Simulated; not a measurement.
# GdSi: which moments are parallel?

GdSi (space group Pnma, No. 62). Collinear spins, LDA. Red arrows stand for moments up, blue ones for moments down; the arrows' direction in space is only a way to draw them. Other atoms are drawn small. Thin lines mark a cell that repeats in the calculation.

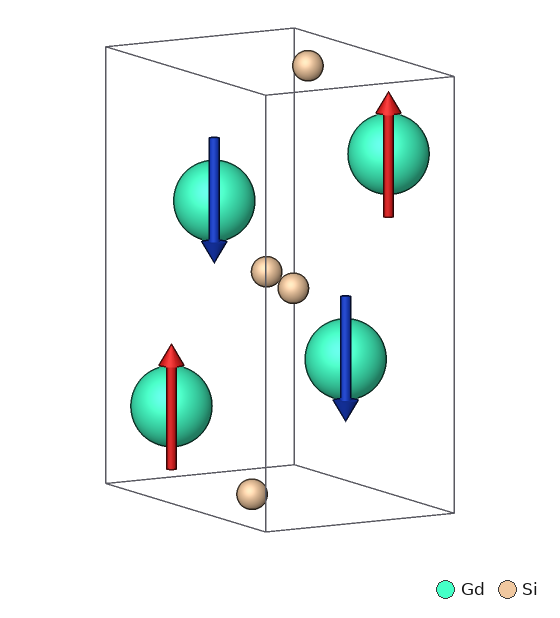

The Gd atoms carry 6.99 μB each, as the program attributes them to the atoms. Counted once each, as many moments point up as down, so the order is antiferromagnetic. Seen from any one Gd atom, all four Gd at 3.65 Å are antiparallel; both Gd at 3.70 Å are parallel; both Gd at 3.89 Å are parallel. One run doesn't tell whether another order has a lower energy.

Measured cost: 2.4 min on 4 threads of Arm Neoverse V1, shared host (SCF, LDA, spin-polarised, GdSi, 8 atoms, k-mesh 8×12×6, cutoff 420 eV).
